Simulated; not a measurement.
# CsI(110): where in the zone the states lie

A slab of CsI (space group Pm3̄m) with (110) faces, 6 atomic planes thick (a = 4.567 Å and b = 6.458 Å in the plane). Each panel shows, at one energy, how strongly the states near the surface fill the zone, whose edge is drawn. Calculated with the PBE functional (a plane-wave cutoff of 420 eV and 6 × 4 × 1 k-points). Energies count from the highest filled state on the mesh of k-points.

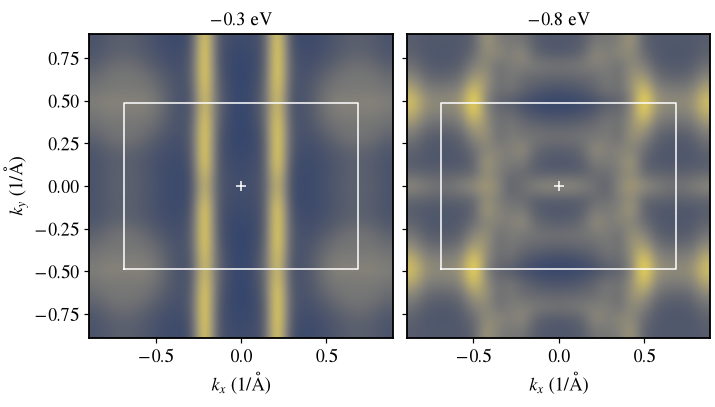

The weight is largest 0.4 1/Å from Γ for −0.3 eV and 0.7 1/Å from Γ for −0.8 eV.

The maps come from a grid 0.07 1/Å apart, with levels 100 meV wide and colours smoothed between the points, so contours are blurred, and faint weight can be the tail of states at nearby energies. In so thin a slab bulk bands come out as separate lines too, which shift with the thickness. Bright means much weight, and each panel has its own colour scale. Spin–orbit coupling is left out; with I it would split and shift some states.

Run times and hardware (PBE, CsI, 12 atoms, k-mesh 6×4×1, cutoff 420 eV), all on 4 threads of Arm Neoverse V1, shared host:

| run | wall time |
| --- | --- |
| SCF, states at listed k-points and DOS | 1.8 min |
| SCF and states at listed k-points | 5.9 min |
